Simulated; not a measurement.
# Cd$_{3}$Ga: what the electrons do

Space group I4/mmm; the calculation finds a residual pressure of about −4 GPa at this fixed cell. The cell comes from a database of computed structures, not from a measurement.

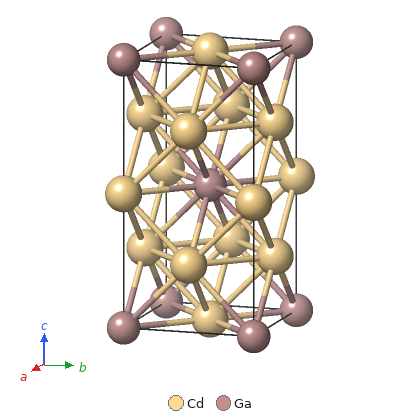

The conventional cell.

The calculation's input:

```
crystal:
  lattice:
    - [4.3817254, 0.0, 0.0]
    - [0.0, 4.3817254, 0.0]
    - [-2.1908627, -2.1908627, 4.38020006]
  atoms:
    - { symbol: Cd, position: [0.25, 0.75, 0.5] }
    - { symbol: Cd, position: [0.75, 0.25, 0.5] }
    - { symbol: Cd, position: [0.5, 0.5, 0.0] }
    - { symbol: Ga, position: [0.0, 0.0, 0.0] }
basis:
  ecutwfc: 500
  fft_grid_basis: typed
kpoints:
  mp_grid: { grid: [10, 10, 10] }
hamiltonian:
  xc: lda
  pseudopotentials: { kind: paw }
scf:
  occupations: { method: gaussian, width: 0.05 }
output:
  forces: true
  stress: true
  eigenvalues: true
  bader: true
  write_density: true
  volumetric_format: npy
  elf: true
```

Launched as:

```sh
dft run input.yaml --threads 1 --pin off --max-ram 2560MiB --backend cpu --events-out ev --progress --plain --runs-dir out
```

The picture shows the conventional cell (a = 4.38 Å, b = 4.38 Å, c = 8.76 Å, α = 90.00°, β = 90.00°, γ = 90.00°).

Level of theory: DFT LDA, scalar-relativistic, plane waves, PAW.

Core electrons are frozen (PAW), so the maps are meaningful between the atoms, not at the nuclei.

## 1. Bonding charge

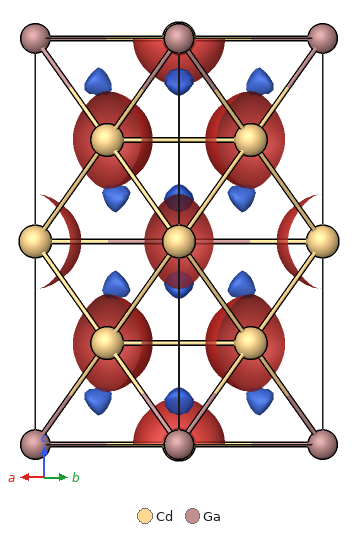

Deformation density (self-consistent density less superposed neutral spherical atoms): blue surfaces at +0.02 and red ones at −0.02 e/Å³, in the conventional cell seen along [110] (the regions close to the nuclei are left out). Cores are masked to 0.9 Å (Cd) and 0.8 Å (Ga).

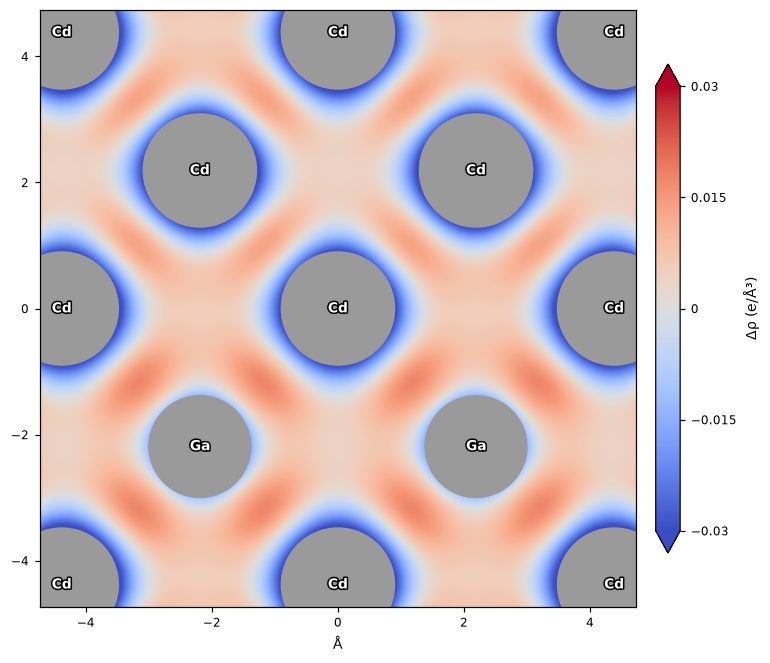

The same field as a map on the (100) plane of the conventional cell, with grey discs over the atomic cores.

Q: Describe the bonding charge.

A: Cd–Ga (3.10 Å): Δρ is +0.016 e/Å³ at the midpoint.
- Cd–Cd (3.10 Å): Δρ is +0.012 e/Å³ at the midpoint.
- Over the whole cell, outside the masked cores, the largest gain, 0.02 e/Å³, lies 1.7 Å from a gallium nucleus and 2.0 Å from a cadmium one, and the largest loss lies at the edge of the masked core of Cd.
- The rearranged charge, half the integral of |Δρ|, is about 0.15 e an atom.

## 2. States by energy

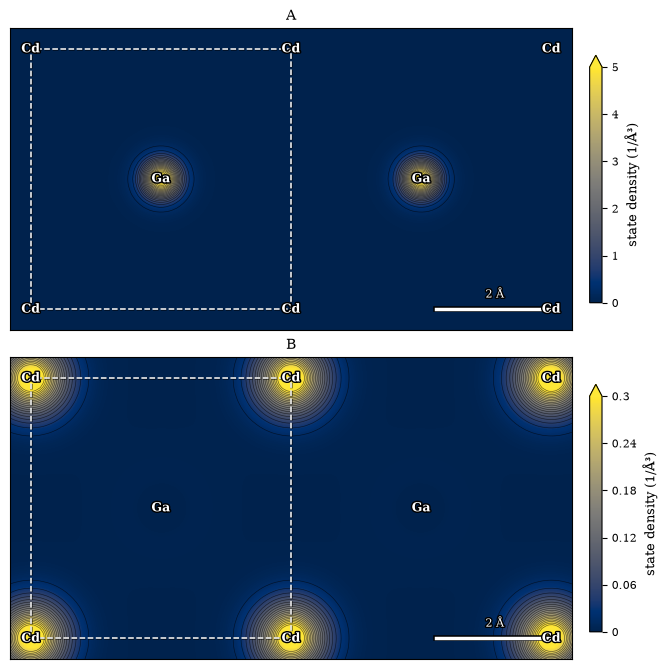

Cd$_{3}$Ga: densities of the states in two energy windows, on the (001) plane of the conventional cell.

Q: The windows, about the Fermi level, are −14.97 to −14.88 eV and −9.7 to −6.5 eV. Which panel shows which?

A: Panel A: −14.97 to −14.88 eV, a separate group of bands (semicore or deep states), mainly Ga 3d (over 95 %).
Panel B: −9.7 to −6.5 eV, the lower third of the occupied valence band, mainly Cd 4d (95 %).
The characters are Löwdin shares on a minimal set of atomic orbitals.

## 3. Change of volume

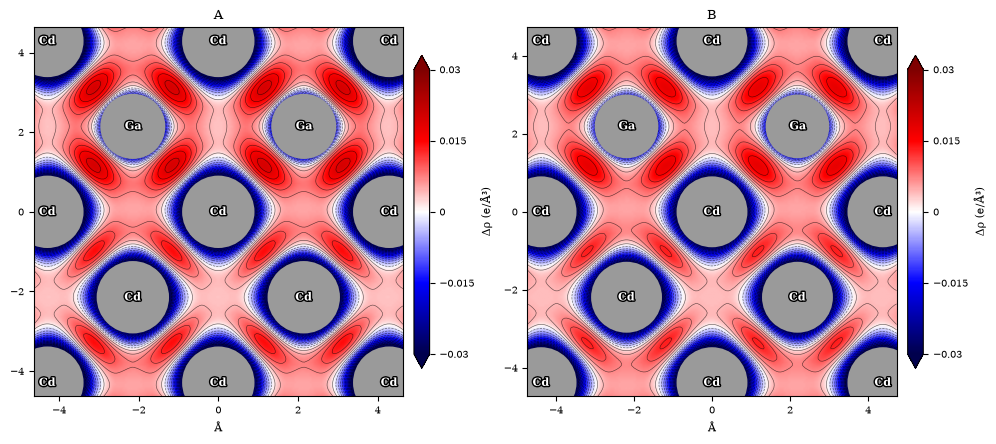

Cd$_{3}$Ga: deformation density on the (100) plane of the conventional cell at two volumes, with the same fractional coordinates and one colour scale. Grey discs cover the cores. Panel A has 94 % of the volume of panel B.

Q: How do bonds, bonding charge and pressure respond to this change of volume?

A: From B to A, Cd–Ga goes from 3.10 to 3.03 Å, and Δρ at its midpoint from +0.016 to +0.018 e/Å³. From B to A, Cd–Cd goes from 3.10 to 3.04 Å, and Δρ at its midpoint from +0.012 to +0.013 e/Å³. The pressure is −4.3 GPa in B and −1.2 GPa in A. The rearranged charge is 0.15 e an atom in B and 0.15 e in A.

## 4. Moving an atom

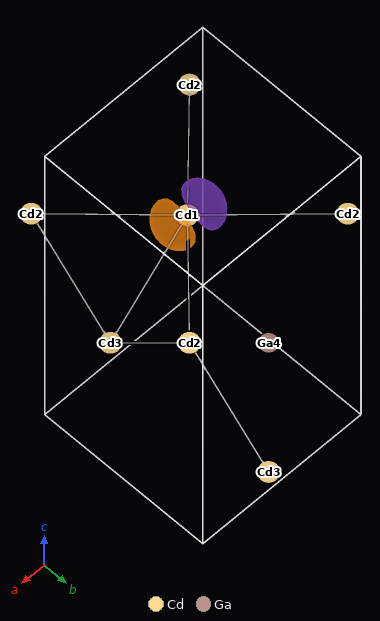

Cd$_{3}$Ga: one atom of the 4-atom cell (and its periodic copies) was moved a little. Density after less density before, orange at +0.6 and purple at −0.6 e/Å³, seen along [111]; cell a = 4.38 Å, b = 4.38 Å, c = 5.37 Å, α = 114.10°, β = 114.10°, γ = 90.00°. The lobes lie largely inside the PAW sphere, where the density is a smoothed one.

Q: Find the displaced atom and its direction.

A: Cd1 moved towards the orange lobe, down and to the left in the picture. In the run the shift was 0.05 Å roughly along [2 −1 −1] in the axes of the cell drawn.

Q: How much does the computed force on the atom change?

A: The force on it changes by 0.10 eV/Å along the move, against it: a stiffness of about 1.9 eV/Å² for this sublattice shift.

## 5. Putting it together

The two pressures give a mean stiffness −ΔP/Δln V of about 51 GPa over this range, with the atoms held at their fractional positions.

Run times: 4 timed runs behind this (inputs of 4 atoms) took 38 s to 5.8 min of wall time each, on one thread of Arm Neoverse N1. The hosts were shared with other jobs. The program was a development build.
